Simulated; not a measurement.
## Bands by layer and vacuum level of bilayer HfNCl

Aim: the bands that angle-resolved photoemission would see on bilayer HfNCl, and the vacuum level.

Method: DFT, PBEsol, plane-wave PAW, default files, scalar-relativistic, in the first sound run; inputs show where later runs differ.

### Step 1. The starting structure

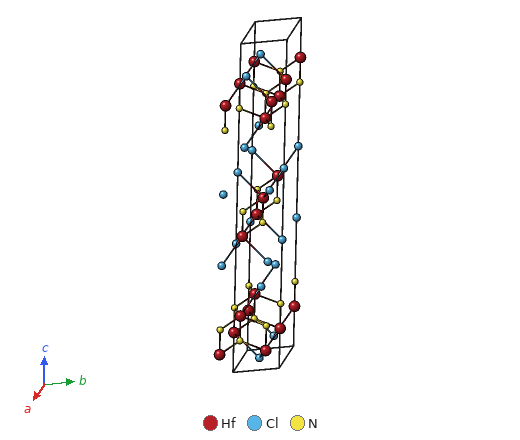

The starting structure, seen slightly off an axis (hafnium red, chlorine blue, nitrogen yellow). 2×1×1 cells are drawn. This picture shows the conventional cell, with its axes. Bonds to atoms that aren't drawn are left out. Some periodic images of atoms are drawn too.

### Step 2. The crystal that the slab is cut from

The crystal itself, as given and without relaxation, is the reference for what the surface changes.

File input.yaml:

```yaml
crystal:
  lattice:
    - [1.7822934483, 1.0290076021, 9.5231578063]
    - [-1.7822934483, 1.0290076021, 9.5231578063]
    - [0.0, -2.0580152043, 9.5231578063]
  atoms:
    - { symbol: Hf, position: [0.12123653, 0.12123653, 0.12123653] }
    - { symbol: Hf, position: [0.87876347, 0.87876347, 0.87876347] }
    - { symbol: Cl, position: [0.39140145, 0.39140145, 0.39140145] }
    - { symbol: Cl, position: [0.60859855, 0.60859855, 0.60859855] }
    - { symbol: "N", position: [0.19655846, 0.19655846, 0.19655846] }
    - { symbol: "N", position: [0.80344154, 0.80344154, 0.80344154] }
kpoints:
  mp_grid: { grid: [8, 8, 8] }
scf:
  occupations: { method: fermi_dirac, width: 0.02 }
  n_extra_bands: 4
hamiltonian:
  xc: pbesol
  pseudopotentials: { kind: paw }
output:
  forces: true
  stress: true
```

Command:

```bash
$ dft run input.yaml --threads 4 --pin off --max-ram 14336MiB --backend cpu --events-out ev --progress --plain --runs-dir out
```

Numbers of over 12 decimals in the logs are rounded to 6 here.

What it wrote:

```text
basis.fft_grid_basis auto: the FFT boxes are laid along the combinations [[1, 0, -1], [0, 1, -1], [0, 0, 1]] of the cell's own vectors, 3.565, 3.565 and 9.743 Å long. The dense box has 24×24×72 points. Along the cell's own vectors, as sized, it would have 72×72×72, 9.00 times as many. Of the 12 symmetry operations that the crystal satisfies within crystal.symmetry.tolerance (time reversal apart; of a slab, those that [...]
scf.n_extra_bands = 4 over 38 filled bands (N_el = 76.0): the run solves 42 bands
Engine: dft, aarch64-unknown-linux-gnu
Pseudopotentials: kind: paw
Pseudopotential: Hf, paw, valence charge 26, recommended cutoff 420 eV (normal), Hf.paw
Pseudopotential: Cl, paw, valence charge 7, recommended cutoff 420 eV (normal), Cl.paw
Pseudopotential: N, paw, valence charge 5, recommended cutoff 420 eV (normal), N.paw
Functional definition: PBEsol
  exchange = pbesol_x
  correlation = pbesol_c
Crystal: 6 atoms, lattice volume = 104.792 Å³
Basis set: ecut = 420 eV, 2011 PW (Γ), FFT grids on a1−a3, a2−a3, a3, exchange–correlation on 48×48×144 points (8 copies of the dense FFT grid, shifted against one another)
Bands: 42, of which v1, the nominal top of the filled ones, is band 38 counted from 1 (37 counted from 0)
Symmetry: 12 space group operations
Space group: R-3m (ITA 166), of the structure as read, at distance tolerance 4.7e-5 Å
k-points: 65 of 512
Non-local potential: Hf, projectors of the file, l = 0: 3, l = 1: 2, l = 2: 2, l = 3: 3
Non-local potential: Cl, projectors of the file, l = 0: 2, l = 1: 2, l = 2: 2
Non-local potential: N, projectors of the file, l = 0: 2, l = 1: 2, l = 2: 1
PAW form: soft (Blöchl's): semilocal exchange-correlation on the pseudo side does not see the compensation charge
PAW frozen core: Hf, regenerated for the run's functional, and the local potential with it (the file was generated under x = pbe(κ = 0.804, μ = 0.219515), c = pbe(β = 0.066725))
PAW frozen core: Cl, regenerated for the run's functional, and the local potential with it (the file was generated under x = pbe(κ = 0.804, μ = 0.219515), c = pbe(β = 0.066725))
PAW frozen core: N, regenerated for the run's functional, and the local potential with it (the file was generated under x = pbe(κ = 0.804, μ = 0.219515), c = pbe(β = 0.066725))
PAW one-centre angular grid: Hf, 590 points (default); XC on 64 Gauss nodes
PAW one-centre angular grid: Cl, 110 points (default); XC on 64 Gauss nodes
PAW one-centre angular grid: N, 110 points (default); XC on 64 Gauss nodes
Initial density: superposition of atomic densities (neutral atoms: chi_scale 0, normalization atom), corrected by the library's trained network
Initial wavefunctions: pseudopotential atomic-orbital guess
Functional: x = pbesol(κ = 0.804, μ = 0.123457), c = pbesol(β = 0.046)
SCF iter   1: F=—  HF=-34086.148655 eV  |F-HF|=—  |Δ(HF+E_count)|=         —  Δρ=9.40e-3  dr2=1.48e-1  ethr=1.77e-3  ⟨swp⟩=7.0  Hψ=9813  notcnv=0
preconditioner: auto → Resta (q_TF=auto, 2.586 Å⁻¹)  ε∞=4.8  [insulator: Δε(μ)=2.114 eV  Ē_g=15.764 eV  σ=0.020 eV  W_gap=1.00  n_scr=36 (ndim 8)  ℏωp=30.8 eV  f_vac=0.147  D(μ)=0.00/eV (n_scr^D=0)  ε∞_Penn≈4.8]
SCF iter   2: F=—  HF=-34086.114269 eV  |F-HF|=—  |Δ(HF+E_count)|=   3.44e-2  Δρ=2.39e-3  dr2=1.36e-2  ethr=1.95e-4  ⟨swp⟩=2.4  Hψ=5224  notcnv=0
SCF iter   3: F=—  HF=-34086.112405 eV  |F-HF|=—  |Δ(HF+E_count)|=   1.86e-3  Δρ=1.27e-3  dr2=1.97e-3  ethr=1.80e-5  ⟨swp⟩=2.4  Hψ=4913  notcnv=0
SCF iter   4: F=—  HF=-34086.112266 eV  |F-HF|=—  |Δ(HF+E_count)|=   1.38e-4  Δρ=5.54e-4  dr2=3.45e-4  ethr=2.59e-6  ⟨swp⟩=2.0  Hψ=4522  notcnv=0
SCF iter   5: F=—  HF=-34086.112289 eV  |F-HF|=—  |Δ(HF+E_count)|=   2.29e-5  Δρ=1.38e-4  dr2=3.52e-5  ethr=4.54e-7  ⟨swp⟩=2.0  Hψ=4669  notcnv=0
SCF iter   6: F=—  HF=-34086.112275 eV  |F-HF|=—  |Δ(HF+E_count)|=   1.42e-5  Δρ=7.88e-5  dr2=6.77e-6  ethr=4.63e-8  ⟨swp⟩=2.1  Hψ=4628  notcnv=0
SCF iter   7: F=—  HF=-34086.112284 eV  |F-HF|=—  |Δ(HF+E_count)|=   8.83e-6  Δρ=1.74e-5  dr2=7.13e-7  ethr=8.91e-9  ⟨swp⟩=2.0  Hψ=4840  notcnv=0
SCF iter   8: F=-34086.112285 eV  HF=-34086.112285 eV  |F-HF|=2.40e-8  |Δ(HF+E_count)|=   1.26e-6  Δρ=4.76e-6  dr2=3.54e-8  ethr=1.32e-10  ⟨swp⟩=5.1  Hψ=12285  notcnv=0
SCF 1 converged in 8 iterations: F = -34086.112285 eV  dr2 = 3.54e-8
  greatest PAW one-centre occupation: 0.998 electrons in one spin orbital (limit 2), on the Hf atom at site 1 (counted from 0), in its partial waves of l = 3
SCF converged after 8 iterations
Free energy (F): -34086.112285 eV
Harris-Foulkes:  -34086.112285 eV  (|F-HF|=2.40e-8)
Internal energy: -34086.112285 eV  (E = F + TS)
E sigma→0 (E₀):  -34086.112285 eV
Fermi energy:    11.302593 eV
--- Per-component energies (eV) ---
  E_band       = -308.044220
  E_kinetic    = 1428.914951
  E_local      = -21120.736519  (includes V_loc(G=0)·N_el)
  E_nonlocal   = -2325.656828
  E_hartree    = 9914.096716
  E_xc         = -926.941559
  E_vxc        = -927.549149  (∫ρ·V_xc dr)
  E_paw        = -15142.326348  (= ΣΔE_a)
  E_vpaw       = 2808.803792  (= ΣTr[D̂ρ^β])
  E_aug_tail   = 0.000376  (compensation charges beyond the density's cutoff)
  E_ewald      = -5916.178320
  E_core_change = 2.715245  (= ΣΔE_core)
  E_smearing   = -0.000000  (= −TS)
  E_closure    = -0.000000  (closes the sum)
  Σ components = -34086.112285   (vs F -34086.112285, Δ=0.00e0)
--- Forces (eV/Å), atoms counted from 1 ---
  atom   1  Hf     0.00000000     0.00000000    -0.02950527
  atom   2  Hf    -0.00000000    -0.00000000     0.02950527
  atom   3  Cl     0.00000000    -0.00000000     0.14686572
  atom   4  Cl    -0.00000000     0.00000000    -0.14686572
  atom   5  N      0.00000000    -0.00000000     0.02641522
  atom   6  N     -0.00000000     0.00000000    -0.02641522
  max |Σ_I F_I| component: 3.24e-17 eV/Å
--- Stress (GPa, compression-positive) ---
       -0.917728       0.000000      -0.000000
        0.000000      -0.917728       0.000000
       -0.000000       0.000000      -0.980445
  P = ⅓ Tr σ = -0.9386 GPa (-9.386 kbar)
```

Wall time 4.5 s (4 threads of Arm Neoverse V2, shared host); peak memory 0.58 GiB; 13 s of CPU time.

In the SCF lines HF is the Harris–Foulkes energy and dr2 the Hartree energy of the density residual, in eV; the loop may stop once dr2 is under the threshold and the program's other checks hold. Hψ counts applications of the Hamiltonian.

Numbers from this step:

```
free energy         : -34086.1123 eV
Fermi energy        : 11.30 eV
gap by band count   : 2.282 eV
symmetry operations : 12
pressure            : -0.9386 GPa
```

The largest force, 0.15 eV/Å, shows that the atoms would still move at this level, mesh and basis.

### Step 3. Relaxing the atoms

System of this step: HfNCl. The cell holds 12 atoms: 4 Cl, 4 Hf and 4 N. Cell: a = 3.565 Å, b = 3.565 Å, c = 30.728 Å, α = 90.0°, β = 90.0°, γ = 120.0°. It derives from HfNCl. How the cell was made: sheets cut from a layered crystal; 2 sheets. Regions: L1, 1 atom (1 Cl); L2, 2 atoms (1 N and 1 Hf); L3, 2 atoms (1 Hf and 1 N); mid, 2 atoms (2 Cl); rest, 5 atoms (2 Hf, 2 N and 1 Cl). Vacuum lies along c.

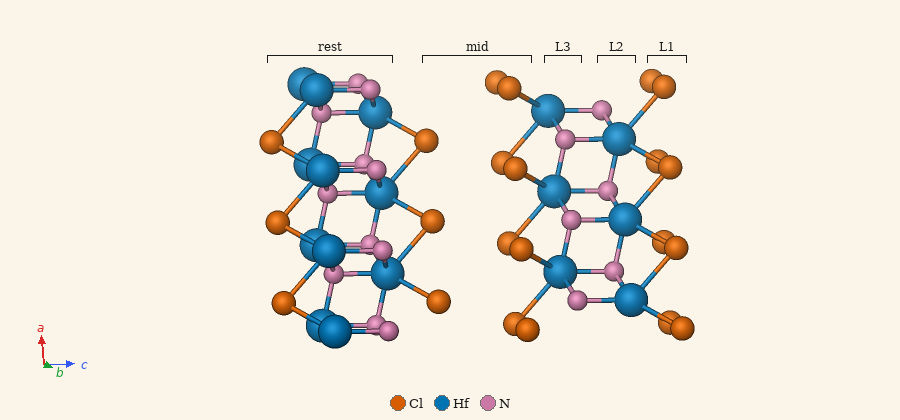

The cell of this step (chlorine orange, hafnium blue, nitrogen pink). Bonds to atoms that aren't drawn are left out. 3×1×1 cells are drawn. Some periodic images of atoms are drawn too.

The cut or typed positions aren't at rest, and spectra shift with geometry, so the relaxation comes first. A dispersion term is on, which sets the spacing of the sheets.

File input.yaml:

```yaml
crystal:
  lattice:
    - [3.564586897, 0.0, 0.0]
    - [-1.782293448, 3.087022806, 0.0]
    - [0.0, 0.0, 30.7283645814]
  atoms:
    - { symbol: Cl, position: [0.0, 0.0, 0.755925833] }
    - { symbol: Hf, position: [0.333333333, 0.666666667, 0.69719546] }
    - { symbol: "N", position: [0.666666667, 0.333333333, 0.682748798] }
    - { symbol: "N", position: [0.333333333, 0.666666667, 0.627165443] }
    - { symbol: Hf, position: [0.666666667, 0.333333333, 0.612718782] }
    - { symbol: Cl, position: [0.0, 0.0, 0.553988409] }
    - { symbol: Cl, position: [0.333333333, 0.666666667, 0.446011591] }
    - { symbol: Hf, position: [0.666666667, 0.333333333, 0.387281218] }
    - { symbol: "N", position: [0.0, 0.0, 0.372834557] }
    - { symbol: "N", position: [0.666666667, 0.333333333, 0.317251202] }
    - { symbol: Hf, position: [0.0, 0.0, 0.30280454] }
    - { symbol: Cl, position: [0.333333333, 0.666666667, 0.244074167] }
kpoints:
  mp_grid: { grid: [6, 6, 1] }
scf:
  occupations: { method: fermi_dirac, width: 0.02 }
  n_extra_bands: 11
hamiltonian:
  xc: pbesol
  pseudopotentials: { kind: paw }
  dispersion: d3bj
output:
  forces: true
  write_potential: true
  volumetric_format: []
relax:
  f_tol: 0.03
  max_steps: 45
```

What it wrote:

```text
[...]
Crystal: 12 atoms, lattice volume = 338.134 Å³
Basis set: ecut = 420 eV, 6529 PW (Γ), exchange–correlation on 48×48×432 points (8 copies of the dense FFT grid, shifted against one another)
Bands: 87, of which v1, the nominal top of the filled ones, is band 76 counted from 1 (75 counted from 0)
Symmetry: 12 space group operations
[...]
k-points: 7 of 36
[...]
SCF iter   1: F=—  HF=-68174.895669 eV  |F-HF|=—  |Δ(HF+E_count)|=         —  Δρ=7.26e-3  dr2=3.76e-1  ethr=1.77e-3  ⟨swp⟩=7.4  Hψ=2387  notcnv=0  defer=2
[...]
SCF iter   6: F=-68174.823343 eV  HF=-68174.823342 eV  |F-HF|=1.05e-6  |Δ(HF+E_count)|=   2.08e-5  Δρ=5.05e-5  dr2=9.98e-6  ethr=1.48e-8  ⟨swp⟩=13.1  Hψ=7108  notcnv=0
SCF 1 converged in 6 iterations: F = -68174.823343 eV  dr2 = 9.98e-6
[...]
relax step   1: F+E_penalty+E_count = -68174.82334259 eV  Δ(F+E_penalty+E_count) = +0.000e0 eV  max|allowed force component| = 1.995e-1 eV/Å  Δτ_max = 0.0000 Å  (6 SCF iters, dr2 threshold 2.25e-5 eV, accepted)
[...]
iter 1 solved again at ethr=3.76e-4 eV; its pass at ethr=3.10e-3 eV (dr2=5.71e-1 eV) is discarded
[...]
SCF iter   7: F=-68174.849940 eV  HF=-68174.849940 eV  |F-HF|=1.77e-7  |Δ(HF+E_count)|=   4.12e-6  Δρ=2.40e-5  dr2=1.26e-6  ethr=1.64e-9  ⟨swp⟩=12.4  Hψ=6781  notcnv=0
SCF 2 converged in 7 iterations: F = -68174.849940 eV  dr2 = 1.26e-6
[...]
relax step   2: F+E_penalty+E_count = -68174.84994034 eV  Δ(F+E_penalty+E_count) = -2.660e-2 eV  max|allowed force component| = 2.319e-1 eV/Å  Δτ_max = 0.1921 Å  (7 SCF iters, dr2 threshold 2.49e-6 eV, accepted)
[...]
SCF iter   7: F=-68174.883498 eV  HF=-68174.883498 eV  |F-HF|=2.82e-7  |Δ(HF+E_count)|=   5.99e-6  Δρ=2.82e-5  dr2=2.12e-6  ethr=2.21e-9  ⟨swp⟩=12.4  Hψ=6864  notcnv=0
SCF 3 converged in 7 iterations: F = -68174.883498 eV  dr2 = 2.12e-6
relax step   3: F+E_penalty+E_count = -68174.88349785 eV  Δ(F+E_penalty+E_count) = -3.356e-2 eV  max|allowed force component| = 1.089e-1 eV/Å  Δτ_max = 0.1862 Å  (7 SCF iters, dr2 threshold 3.36e-6 eV, accepted)
[...]
relax step   4: F+E_penalty+E_count = -68174.88503980 eV  Δ(F+E_penalty+E_count) = -1.542e-3 eV  max|allowed force component| = 1.883e-2 eV/Å  Δτ_max = 0.0076 Å  (5 SCF iters, dr2 threshold 2.61e-6 eV, accepted)
[...]
SCF iter   3: F=-68174.885040 eV  HF=-68174.885040 eV  |F-HF|=2.05e-9  |Δ(HF+E_count)|=   7.94e-8  Δρ=4.24e-6  dr2=6.99e-8  ethr=6.58e-11  ⟨swp⟩=10.0  Hψ=4849  notcnv=0
SCF 5 converged in 3 iterations: F = -68174.885040 eV  dr2 = 6.99e-8
relax step   5: F+E_penalty+E_count = -68174.88503995 eV  Δ(F+E_penalty+E_count) = -1.480e-7 eV  max|allowed force component| = 1.882e-2 eV/Å  Δτ_max = 0.0000 Å  (3 SCF iters, accepted)
NSCF: frozen V_eff on 7 k-points
the band table was solved once a step of the walk had ended and its energy, with any forces and stress, was formed, with the checks that follow a solve (3045 applications of the Hamiltonian). They found nothing against the state; the energy, forces and stress were not computed again (output.eigenvalues in the input reference)
WARN: The output density's exchange-correlation potential varies sharply where the density is thin. Do not read a vacuum level from v_tot or v_xc, or from such a field of the output density. On a cell that repeats whose density bears no net charge and no dipole along the vacuum's axis use v_es (v_loc + v_h of the components); under efield.dipole_correction with no amplitude use v_es + v_field, which holds any externa [...]
SCF converged after 3 iterations
Free energy (F): -68174.885040 eV
[...]
Internal energy: -68174.885040 eV  (E = F + TS)
E sigma→0 (E₀):  -68174.885040 eV
Fermi energy:    4.907034 eV
[...]
--- Forces (eV/Å), atoms counted from 1 ---
  atom   1  Cl    -0.00000000     0.00000000    -0.01324252
  atom   2  Hf    -0.00000000    -0.00000000     0.00317983
  atom   3  N      0.00000000     0.00000000    -0.00977887
  atom   4  N     -0.00000000    -0.00000000     0.01881854
  atom   5  Hf     0.00000000     0.00000000    -0.00730511
  atom   6  Cl     0.00000000     0.00000000     0.00957821
  atom   7  Cl    -0.00000000     0.00000000    -0.00957821
  atom   8  Hf    -0.00000000    -0.00000000     0.00730511
  atom   9  N      0.00000000     0.00000000    -0.01881854
  atom  10  N     -0.00000000    -0.00000000     0.00977887
  atom  11  Hf     0.00000000     0.00000000    -0.00317983
  atom  12  Cl     0.00000000     0.00000000     0.01324252
  max |Σ_I F_I| component: 5.55e-17 eV/Å
--- Band table (eV; the first three rows and the last of 7) ---
  k-point 0: bands = [... 72 lower, 2.4624, 2.4624, 3.6115, 3.8186, 7.1459, 7.1459, 7.1463, 7.1463, ... 7 higher]
  k-point 1: bands = [... 72 lower, 2.3692, 2.4392, 3.5578, 3.5806, 7.3135, 7.3523, 7.3648, 7.3861, ... 7 higher]
  k-point 2: bands = [... 72 lower, 2.5692, 2.6016, 3.1515, 3.2500, 7.6777, 7.7364, 7.7482, 7.7656, ... 7 higher]
  k-point 6: bands = [... 72 lower, 2.4154, 2.4154, 3.5996, 3.5996, 6.0232, 6.0232, 7.2917, 7.2917, ... 7 higher]
--- Relaxed structure (5 steps of the walk, 5 accepted, 0 SCFs on fresh bases) ---
  F+E_penalty+E_count = -68174.88503995 eV   max|allowed force component| = 1.882e-2 eV/Å
  atoms:
    - { symbol: Cl, position: [-4.100460729689811e-18, -5.6013335234016044e-18, 0.744795] }
    - { symbol: Hf, position: [0.333333, 0.666667, 0.686839] }
    - { symbol: N, position: [0.666667, 0.333333, 0.672655] }
    - { symbol: N, position: [0.333333, 0.666667, 0.617209] }
    - { symbol: Hf, position: [0.666667, 0.333333, 0.603041] }
[...]
- { symbol: Cl, position: [0.333333, 0.666667, 0.454529] }
    - { symbol: Hf, position: [0.666667, 0.333333, 0.396959] }
    - { symbol: N, position: [3.6678436194102575e-18, 5.01036756070859e-18, 0.382791] }
    - { symbol: N, position: [0.666667, 0.333333, 0.327345] }
    - { symbol: Hf, position: [3.8148992527800155e-18, 5.211249291640672e-18, 0.313161] }
    - { symbol: Cl, position: [0.333333, 0.666667, 0.255205] }
```

It took 13 s on 4 threads; peak memory 1 GiB.

Step by step:

```
step  energy less that of the first step (eV)  largest force component (eV/Å)
   1                                   0.0000                          0.1995
   2                                  -0.0266                          0.2319
   3                                  -0.0602                          0.1089
   4                                  -0.0617                          0.0188
   5                                  -0.0617                          0.0188
```

The run keeps the 12 symmetry operations that it works with, so distortions that break them were not tested.

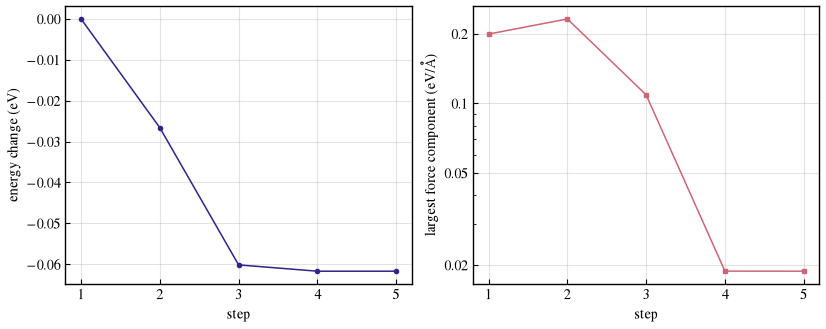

Energy and largest force along the relaxation.

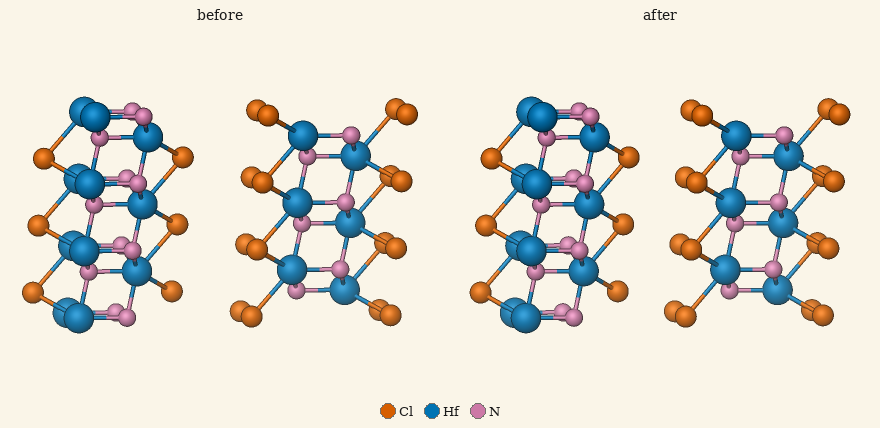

Before and after, at one scale. Bonds to atoms that aren't drawn are left out.

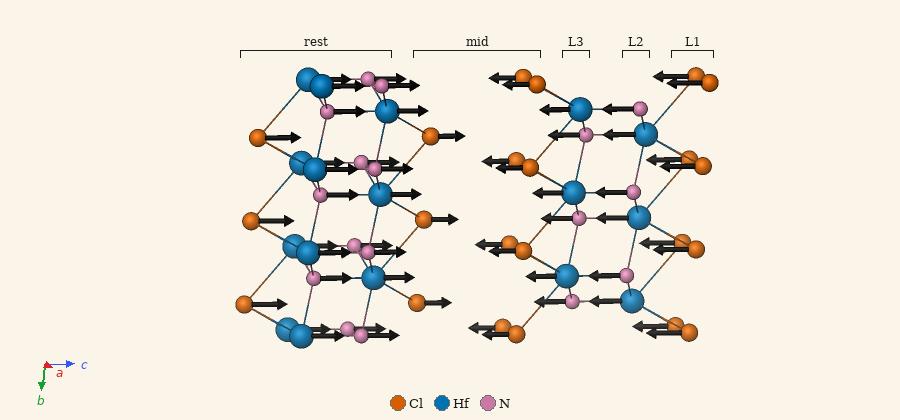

Displacements in the relaxation, exaggerated; the longest in the cell stands for 0.34 Å. Bonds to atoms that aren't drawn are left out. 1×3×1 cells are drawn. Some periodic images of atoms are drawn too.

The atoms that moved most (Å):

```
atom     dx     dy      dz  length
Cl12  0.000  0.000   0.342   0.342
 Cl1  0.000  0.000  -0.342   0.342
Hf11  0.000  0.000   0.318   0.318
 Hf2  0.000  0.000  -0.318   0.318
  N3  0.000  0.000  -0.310   0.310
 N10  0.000  0.000   0.310   0.310
  N4  0.000  0.000  -0.306   0.306
  N9  0.000  0.000   0.306   0.306
```

The relaxed structure:

```cif
data_structure
_symmetry_space_group_name_H-M 'P 1'
_symmetry_Int_Tables_number 1
_cell_length_a 3.5646
_cell_length_b 3.5646
_cell_length_c 30.7284
_cell_angle_alpha 90.000
_cell_angle_beta 90.000
_cell_angle_gamma 120.000
_cell_volume 338.13
loop_
_atom_site_label
_atom_site_type_symbol
_atom_site_fract_x
_atom_site_fract_y
_atom_site_fract_z
_atom_site_occupancy
Cl1 Cl 0.00000 0.00000 0.74479 1
Hf2 Hf 0.33333 0.66667 0.68684 1
N3 N 0.66667 0.33333 0.67265 1
N4 N 0.33333 0.66667 0.61721 1
Hf5 Hf 0.66667 0.33333 0.60304 1
Cl6 Cl 0.00000 0.00000 0.54547 1
Cl7 Cl 0.33333 0.66667 0.45453 1
Hf8 Hf 0.66667 0.33333 0.39696 1
N9 N 0.00000 0.00000 0.38279 1
N10 N 0.66667 0.33333 0.32735 1
Hf11 Hf 0.00000 0.00000 0.31316 1
Cl12 Cl 0.33333 0.66667 0.25521 1
```

A gap read on the k-mesh alone can miss the band edges.

This step gave:

* free energy: -68174.8850 eV
* Fermi energy: 4.907 eV
* gap on the k-mesh: 2.205 eV
* ionisation potential, upper face: 6.56 eV
* upper vacuum level less the lowest empty level (Kohn–Sham affinity): 4.356 eV
* ionisation potential, lower face: 6.56 eV

The relaxation ends 5.1 meV an atom lower, with a largest force component of 0.019 eV/Å.

(Part 1 of 4 ends here.)

[Logs are printed without paths, hosts, clocks, repeated set-up lines and the standing remarks that a program may print on its own settings, such as how far it seeks lower states.]

[Hosts, paths, dates, database ids (printed as entryN), source tags and the programs' standing remarks are cut or masked in the printed files.]

[Maps of the electrostatic potential energy from the program leave out the sawtooth potential of an applied field or a dipole correction, so their vacuum need not be flat; work functions include it.]
